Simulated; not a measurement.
# NaCl (Fm-3m): phonons and vibrational spectra, part 2 of 2

The cell of NaCl (Fm-3m) is at rest. What are its phonons? After the zone centre comes a 4×4×4 q mesh on a 8×8×8 k mesh.

DFT PBEsol, scalar-relativistic, plane waves, PAW; PAW set soft_1.

So far. Step 2 (Modes at Γ): Before it was imposed, the acoustic sum rule was missed by 6.2e-4 eV/Å² and the charge sum rule by 6.7e-6 e. Small misses are needed for a sound result but don't prove that mesh and cutoff are converged. The lowest optical mode is real, 166 cm⁻¹.

The database entry behind the starting cell differs from later determinations by our own check (an axis about 0.4 % short against later determinations), so it need not match the best structure at ambient conditions.

**3. The dispersion**

Stability and thermal properties need the whole zone. Linear response on a 4×4×4 q mesh gives force constants as far as a supercell of that size would, and the tensors from the zone-centre run are typed in so that the long-range dipole term is interpolated apart.

input.yaml reads:

```yaml
crystal:
  lattice:
    - [0.0, 2.8009365265, 2.8009365265]
    - [2.8009365265, 0.0, 2.8009365265]
    - [2.8009365265, 2.8009365265, 0.0]
  atoms:
    - { symbol: Na, position: [0.0, 0.0, 0.0] }
    - { symbol: Cl, position: [0.5, 0.5, 0.5] }
kpoints:
  mp_grid: { grid: [8, 8, 8] }
hamiltonian:
  xc: pbesol
  pseudopotentials: { kind: paw, paw: { folder: soft_1 }, xc_functional: pbe }
scf:
  occupations: { method: fixed }
output:
  eigenvalues: true
phonons:
  method: dfpt
  qmesh: [4, 4, 4]
  temperatures: { t_max: 1000, t_step: 50 }
  qpath:
    path:
      - [[0.0, 0.0, 0.0], [0.5, 0.0, 0.5], [0.625, 0.25, 0.625]]
      - [[0.375, 0.375, 0.75], [0.0, 0.0, 0.0], [0.5, 0.5, 0.5], [0.5, 0.25, 0.75], [0.5, 0.0, 0.5]]
    npoints: 10
  non_analytic_term:
    high_frequency_dielectric_tensor: [[2.5647, 0.0, 0.0], [0.0, 2.5647, 0.0], [0.0, 0.0, 2.5647]]
    born_effective_charges:
      - { species: Na, tensor: [[1.0916, 0.0, 0.0], [0.0, 1.0916, 0.0], [0.0, 0.0, 1.0916]] }
      - { species: Cl, tensor: [[-1.0916, 0.0, 0.0], [0.0, -1.0916, 0.0], [0.0, 0.0, -1.0916]] }
    source: "zone-centre run at this cell"
```

Command:

```bash
$ dft run input.yaml --threads 4 --pin off --max-ram 10240MiB --backend cpu --events-out ev --progress --plain --runs-dir out
```

Numbers of over 12 decimals in the logs are rounded to 6 here.

The log of the run:

```text
[...]
Crystal: 2 atoms, lattice volume = 43.948 Å³
Basis set: ecut = 420 eV, 869 PW (Γ), exchange–correlation on 54×54×54 points (8 copies of the dense FFT grid, shifted against one another)
Bands: 12, of which v1, the nominal top of the filled ones, is band 8 counted from 1 (7 counted from 0)
Symmetry: 48 space group operations
k-points: 29 of 512
[...]
SCF iter   1: F=—  HF=-2541.281303 eV  |F-HF|=—  |Δ(HF+E_count)|=         —  Δρ=7.39e-2  dr2=2.01e0  ethr=3.10e-3  ⟨swp⟩=4.6  Hψ=2019  notcnv=0  defer=54
[...]
SCF iter   9: F=-2540.287763 eV  HF=-2540.287763 eV  |F-HF|=4.55e-13  |Δ(HF+E_count)|=  6.37e-12  Δρ=6.11e-8  dr2=1.01e-12  ethr=1.00e-12  ⟨swp⟩=8.1  Hψ=2179  notcnv=0
SCF 1 converged in 9 iterations: F = -2540.287763 eV  dr2 = 1.01e-12
[...]
NSCF: frozen V_eff on 29 k-points
[...]
DFPT response loops at q = (0, 0, 0) (fractional): preconditioner auto → none (the input reference at scf.mixing.eps_inf says where Resta's filter doesn't serve); β = 0.50; Broyden in place of MSR1
[...]
SCF converged after 9 iterations
Free energy (F): -2540.287763 eV
[...]
Internal energy: -2540.287763 eV  (E = F + TS)
E sigma→0 (E₀):  -2540.287763 eV
Fermi energy:    1.143322 eV
[...]
--- Band table (eV; the first three rows and the last of 29) ---
  k-point 0: bands = [... 4 lower, -11.5444, 1.1433, 1.1433, 1.1433, 6.1560, 12.0580, 12.0580, 12.0580]
  k-point 1: bands = [... 4 lower, -11.4938, 0.7508, 1.0999, 1.0999, 6.6678, 11.5202, 12.2542, 12.2542]
  k-point 2: bands = [... 4 lower, -11.3681, -0.0172, 0.9986, 0.9986, 7.6419, 11.0014, 12.3623, 12.3623]
  k-point 28: bands = [... 4 lower, -11.1120, -0.1154, -0.1154, 0.3475, 9.9397, 10.6872, 10.6872, 12.4174]
--- Phonons (Γ-DFPT): 2 representative perturbations + reference (Σ response iterations 6) ---
  ASR residual: 8.627e-5 → 0.000e0 eV/Å²; symmetrization residual: 6.270e-6 eV/Å²
  ASR residual per site (eV/Å²): 6.10e-5 8.63e-5
  Γ frequencies (cm⁻¹): 0.00 0.00 0.00 166.29 166.29 166.29
--- Phonons (arbitrary-q DFPT): 8 irreducible q on the 4×4×4 mesh ---
  q = [0.0000, 0.0000, 0.0000] (star 1, of the zone-centre solve; hermiticity 8.84e-6, symmetrization 4.90e-12): -0.00 0.00 0.00 166.29 166.29 166.29
  q = [0.0000, 0.0000, 0.2500] (star 8, 2 solved perturbations on 288 of 512 k-point pairs; hermiticity 2.92e-6, symmetrization 6.68e-13): 70.68 70.68 107.01 157.51 157.51 242.81
[...]
q = [0.0000, 0.2500, 0.2500] (star 6, 4 solved perturbations in 528 linear systems a pass and spin channel, the states on 164 of 512 k-point pairs; hermiticity 4.04e-6, symmetrization 4.61e-13): 60.01 60.01 132.17 170.52 170.52 204.43
[...]
sum rule: each row above includes the acoustic sum rule's correction from the zone centre's row sums; it moved no ω² by more than (0.85 cm⁻¹)²
  mesh force constants: q→R imaginary residual 3.81e-18; ASR residual 8.627e-5 → 0.000e0 eV/Å²; symmetrization residual 1.776e-15 eV/Å²
  interpolated dispersion: 63 rows × 6 modes
  density of states and harmonic sums: on the 20×20×20 q-mesh, interpolated from the force constants of a 4×4×4 supercell (with the dipole–dipole term of supplied tensors)
  largest difference from the sums on the solved wave vectors: F 1.24e-2 eV, S 1.64e-5 and C_V 4.00e-6 eV/K
  zero-point energy: 0.052923 eV/cell   skipped modes (ω ≤ 0): 3   left out of the sums: 6.25e-5 of the cell's modes: C_V's classical limit lies that fraction below 3 k_B per atom; for a crystal, a wire or a layer, F and S can be off by more, and a phonons.interpolated_qmesh denser along its periods is the remedy for the sampling
```

It took 47 s on 4 threads of Arm Neoverse V2, shared host; peak memory 0.84 GiB.

This step gave:

```
sum-rule residual before enforcement                    : 8.63e-5 eV/Å²
lowest frequency on the path                            : 0 cm⁻¹
highest frequency on the path or at a solved wavevector : 254.9 cm⁻¹
mean frequency                                          : 142.3 cm⁻¹
Debye temperature (second moment)                       : 276 K
logarithmic mean frequency                              : 135 cm⁻¹
lowest mode on the q mesh (acoustic modes at Γ apart)   : 60.01 cm⁻¹
zero-point energy per atom                              : 26.46 meV
heat capacity at 300 K                                  : 23.92 J/(mol atoms K)
vibrational entropy at 300 K                            : 36.31 J/(mol atoms K)
```

Frequencies (cm⁻¹) solved at each irreducible wavevector; negative means imaginary. Frequencies by wavevector, by row:

| q in reciprocal lattice units | star | mode 1 | mode 2 | mode 3 | mode 4 | mode 5 | mode 6 |
| --- | --- | --- | --- | --- | --- | --- | --- |
| 0 0 0 | 1 | 0 | 0 | 0 | 166.3 | 166.3 | 166.3 |
| 0 0 0.25 | 8 | 70.7 | 70.7 | 107 | 157.5 | 157.5 | 242.8 |
| 0 0 -0.5 | 4 | 115.1 | 115.1 | 136.6 | 136.6 | 171.3 | 216.2 |
| 0 0.25 0.25 | 6 | 60 | 60 | 132.2 | 170.5 | 170.5 | 204.4 |
| 0 0.25 -0.5 | 24 | 93.6 | 120.7 | 135 | 160.6 | 173 | 189.6 |
| 0 0.25 -0.25 | 12 | 93.8 | 114.8 | 136.5 | 149.9 | 175.4 | 201.7 |
| 0 -0.5 -0.5 | 3 | 81.2 | 81.2 | 135.8 | 174.7 | 174.7 | 185.4 |
| 0.25 -0.5 -0.25 | 6 | 114.5 | 114.5 | 135 | 155.3 | 180.1 | 180.1 |

Interpolated from a 4×4×4 q mesh, with the LO-TO term (at Γ the limit along the path; where Γ stands inside the path, tables give the limit on arrival). The phonon branches at the labelled points (cm⁻¹):

| point | branch 1 | branch 2 | branch 3 | branch 4 | branch 5 | branch 6 |
| --- | --- | --- | --- | --- | --- | --- |
| Γ | 0 | 0 | 0 | 166 | 166 | 255 |
| X | 81 | 81 | 136 | 175 | 175 | 185 |
| U | 98 | 126 | 129 | 162 | 178 | 182 |
| jump to K | 98 | 126 | 129 | 162 | 178 | 182 |
| Γ | 0 | 0 | 0 | 166 | 166 | 255 |
| L | 115 | 115 | 136 | 136 | 171 | 216 |
| W | 114 | 114 | 135 | 155 | 180 | 180 |
| X | 81 | 81 | 136 | 175 | 175 | 185 |

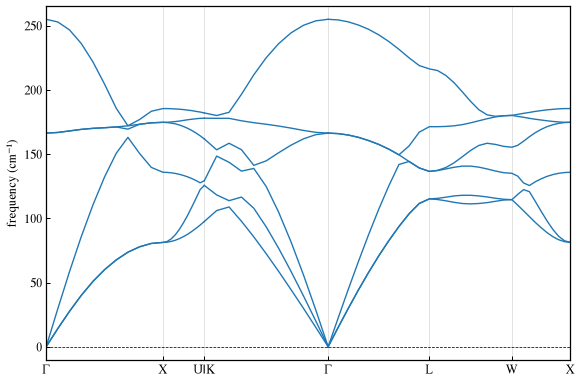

Phonon branches along the path.

The phonon density of states has structure finer than the step of the table below, so its rows give means over 10 cm⁻¹, whole bins alone (the curve runs from 1 to 255 cm⁻¹). Peaks (cm⁻¹: height): 109.0: 0.0534, 117.0: 0.0595, 137.0: 0.088, 171.0: 0.0950, 177.0: 0.0876.

Tetrahedra on a 20×20×20 mesh, mean over bins of 2 cm-1. Interpolated from a 4×4×4 q mesh. Phonon density of states against wavenumber; means over each step:

| wavenumber (cm⁻¹) | phonon density of states (1/cm⁻¹/cell) |
| --- | --- |
| 10 | 1.2e-4 |
| 20 | 6.8e-4 |
| 30 | 0.00168 |
| 40 | 0.00320 |
| 50 | 0.00548 |
| 60 | 0.00882 |
| 70 | 0.0140 |
| 80 | 0.0242 |
| 90 | 0.0321 |
| 100 | 0.0366 |
| 110 | 0.0418 |
| 120 | 0.0430 |
| 130 | 0.0308 |
| 140 | 0.0546 |
| 150 | 0.0378 |
| 160 | 0.0573 |
| 170 | 0.0781 |
| 180 | 0.0629 |
| 190 | 0.0157 |
| 200 | 0.0130 |
| 210 | 0.0125 |
| 220 | 0.0102 |
| 230 | 0.00747 |
| 240 | 0.00543 |
| 250 | 0.00266 |

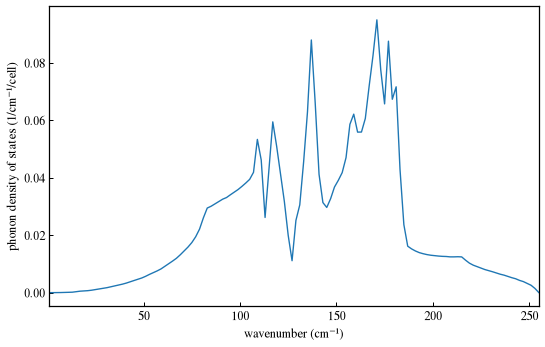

Phonon density of states, plotted against wavenumber.

The partial phonon density of states has structure finer than the step of the table below, so its rows give means over 10 cm⁻¹, whole bins alone (the curve runs from -10 to 272 cm⁻¹). Peaks (cm⁻¹: height): Cl 117.6: 0.0354, 137.1: 0.0311, 170.8: 0.0403; Na 137.1: 0.0390, 177.9: 0.0461.

Phonopy on the run's constants, 17x17x17 mesh, Gaussian sigma 2.0 cm-1. Interpolated from a 4×4×4 q mesh. The partial phonon density of states by wavenumber; means over each step; values in 1/cm⁻¹/cell:

| wavenumber (cm⁻¹) | Cl | Na |
| --- | --- | --- |
| 0 | 3.7e-5 | 2.4e-5 |
| 10 | 5.5e-5 | 3.6e-5 |
| 20 | 4.4e-4 | 2.8e-4 |
| 30 | 0.00121 | 7.7e-4 |
| 40 | 0.00183 | 0.00116 |
| 50 | 0.00343 | 0.00217 |
| 60 | 0.00544 | 0.00347 |
| 70 | 0.00858 | 0.00560 |
| 80 | 0.0142 | 0.00963 |
| 90 | 0.0197 | 0.0128 |
| 100 | 0.0229 | 0.0133 |
| 110 | 0.0300 | 0.0130 |
| 120 | 0.0284 | 0.0112 |
| 130 | 0.0185 | 0.0158 |
| 140 | 0.0243 | 0.0284 |
| 150 | 0.0182 | 0.0208 |
| 160 | 0.0250 | 0.0319 |
| 170 | 0.0361 | 0.0410 |
| 180 | 0.0253 | 0.0374 |
| 190 | 0.00351 | 0.0131 |
| 200 | 0.00239 | 0.0104 |
| 210 | 0.00249 | 0.00970 |
| 220 | 0.00262 | 0.00763 |
| 230 | 0.00237 | 0.00513 |
| 240 | 0.00193 | 0.00354 |
| 250 | 0.00105 | 0.00174 |
| 260 | 4.5e-5 | 7.2e-5 |

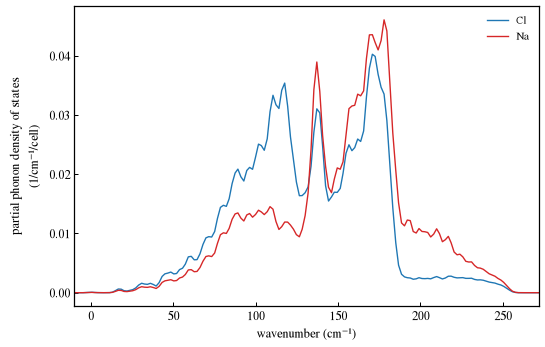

Partial phonon density of states against wavenumber.

Second derivatives of the energy by pair, one row for each kind of neighbour of each atom listed. Each entry sums the pair over the periodic images of the supercell that the q mesh stands for, and in a polar crystal it holds the long-range dipole part too. Force constants by pair, by row:

| atom | neighbour | distance (Å) | third of the trace (eV/Å²) | along the pair's line (eV/Å²) |
| --- | --- | --- | --- | --- |
| Na1 | itself | 0 | 2.085 | – |
| Na1 | Cl | 2.801 | -0.3198 | -0.6075 |
| Na1 | Na | 3.961 | 0.0012 | -0.2362 |
| Na1 | Cl | 4.851 | -0.0031 | 0.1002 |
| Na1 | Na | 5.602 | -0.0488 | -0.1478 |
| Na1 | Cl | 6.263 | 0.0115 | 0.0684 |
| Na1 | Na | 6.861 | -0.0063 | -0.044 |
| Cl2 | itself | 0 | 2.503 | – |
| Cl2 | Na | 2.801 | -0.3198 | -0.6075 |
| Cl2 | Cl | 3.961 | -0.0524 | -0.3227 |
| Cl2 | Na | 4.851 | -0.0031 | 0.1002 |
| Cl2 | Cl | 5.602 | -0.0043 | -0.0648 |
| Cl2 | Na | 6.263 | 0.0115 | 0.0684 |
| Cl2 | Cl | 6.861 | -0.0082 | -0.0451 |

Harmonic thermodynamic functions per atom, from the density of states. Interpolated from a 4×4×4 q mesh. Thermodynamic functions, by row:

| T (K) | F_vib (meV/atom) | S (J/mol-atom/K) | C_V (J/mol-atom/K) |
| --- | --- | --- | --- |
| 0 | 26.46 | 0 | 0 |
| 50 | 25.98 | 3.461 | 8.166 |
| 100 | 21.85 | 12.53 | 17.66 |
| 200 | 0.91 | 26.82 | 22.74 |
| 300 | -32.1 | 36.31 | 23.92 |
| 400 | -73.49 | 43.26 | 24.36 |
| 500 | -121.2 | 48.72 | 24.57 |
| 600 | -174.1 | 53.21 | 24.68 |
| 700 | -231.3 | 57.02 | 24.75 |
| 800 | -292.2 | 60.33 | 24.79 |
| 900 | -356.2 | 63.25 | 24.82 |
| 1000 | -423.2 | 65.86 | 24.85 |

Harmonic mean-square displacement, third of the trace. Interpolated from a 4×4×4 q mesh. Mean square displacements, by row:

| T (K) | Na1 U_eq (Å²) | Cl2 U_eq (Å²) |
| --- | --- | --- |
| 0 | 0.00542 | 0.00404 |
| 100 | 0.00842 | 0.00688 |
| 300 | 0.02095 | 0.01779 |
| 600 | 0.04102 | 0.03501 |

Symmetry leaves 8 wavevectors to solve. The lowest mode among them, the acoustic zeros apart, lies at q = (0, 0.25, 0.25) and is real, 60.0 cm⁻¹.

**4. Isotope substitution**

An isotope changes the mass and not the force constants, so no new electronic calculation is needed; the shifts show which modes move this element.

The same force constants with the mass of Cl changed from 35.450 to 36.966 u (phonopy, no LO-TO term). Both lists are sorted by frequency; levels can cross, so a row need not hold one and the same mode. Modes under 3 cm⁻¹ are left out. Isotope shifts, by row:

| q | rank | natural mass (cm⁻¹) | changed mass (cm⁻¹) |
| --- | --- | --- | --- |
| 0 0 0 | 4 | 166.3 | 164.9 |
| 0 0 0 | 5 | 166.3 | 164.9 |
| 0 0 0 | 6 | 166.3 | 164.9 |
| 0 0 0.25 | 1 | 70.68 | 69.73 |
| 0 0 0.25 | 2 | 70.68 | 69.73 |
| 0 0 0.25 | 3 | 107 | 105.5 |
| 0 0 0.25 | 4 | 157.5 | 156.4 |
| 0 0 0.25 | 5 | 157.5 | 156.4 |
| 0 0 0.25 | 6 | 242.8 | 241.1 |
| 0 0 -0.5 | 1 | 115.1 | 112.7 |
| 0 0 -0.5 | 2 | 115.1 | 112.7 |
| 0 0 -0.5 | 3 | 136.6 | 136.6 |
| 0 0 -0.5 | 4 | 136.6 | 136.6 |
| 0 0 -0.5 | 5 | 171.3 | 167.7 |
| 0 0 -0.5 | 6 | 216.2 | 216.2 |
| 0 0.25 0.25 | 1 | 60.01 | 59.27 |
| 0 0.25 0.25 | 2 | 60.01 | 59.27 |
| 0 0.25 0.25 | 3 | 132.2 | 130.4 |
| 0 0.25 0.25 | 4 | 170.5 | 169.1 |
| 0 0.25 0.25 | 5 | 170.5 | 169.1 |
| 0 0.25 0.25 | 6 | 204.4 | 202.9 |

A mode of this element alone would shift by -2.07 %. The highest zone-centre frequency without the field goes from 166.3 to 164.9 cm⁻¹ (-0.8 %). The product of the frequency ratios over all optical modes at Γ is 0.976; the product rule, (m/m′)^(3k/2) (M′/M)^(3/2) with k = 1 such atoms and M the mass of the cell, gives 0.976.

**5. Outcome**

* space group (within 0.01 Å): Fm-3m
* volume per atom: 22.0 Å³
* gap on the k-mesh: 5.01 eV
* highest optical mode at the zone centre (no LO-TO term): 166 cm⁻¹
* top of the zone-centre spectrum with the field: 255 cm⁻¹
* lowest optical zone-centre mode: 166 cm⁻¹
* mean high-frequency dielectric constant: 2.56
* mean static dielectric constant: 6.02
* largest Born charge (third of the trace): 1.09 e
* lowest mode on the q mesh (acoustic modes at Γ apart): 60.0 cm⁻¹
* highest frequency on the path or at a solved wavevector: 255 cm⁻¹
* zero-point energy per atom: 26.5 meV
* heat capacity at 300 K: 23.9 J/(mol atoms K)
* vibrational entropy at 300 K: 36.3 J/(mol atoms K)
* Debye temperature (second moment): 276 K
* imaginary modes on the 4×4×4 q mesh: none

In words: The structure is a minimum as far as tested: no mode is imaginary at the 8 irreducible wavevectors of the 4×4×4 mesh, and the softest away from the acoustic zeros lies at 60 cm⁻¹. Without the field, the optical modes at Γ form one degenerate level at 166 cm⁻¹. With the macroscopic field of the longitudinal modes the top of the zone-centre spectrum lies at 255 cm⁻¹, against 166 cm⁻¹ without it. Lattice motion raises the mean dielectric constant from 2.565 to 6.024. The strongest infrared line is at 166 cm⁻¹. No mode is Raman active to first order. The PAW files were made for PBE and serve the other functionals too. These are harmonic frequencies at zero temperature: anharmonic shifts, linewidths and thermal expansion are left out.

[Logs are printed without paths, hosts, clocks, repeated set-up lines and the standing remarks that a program may print on its own settings, such as how far it seeks lower states.]

[Hosts, paths, dates, database ids (printed as entryN), source tags and the programs' standing remarks are cut or masked in the printed files.]
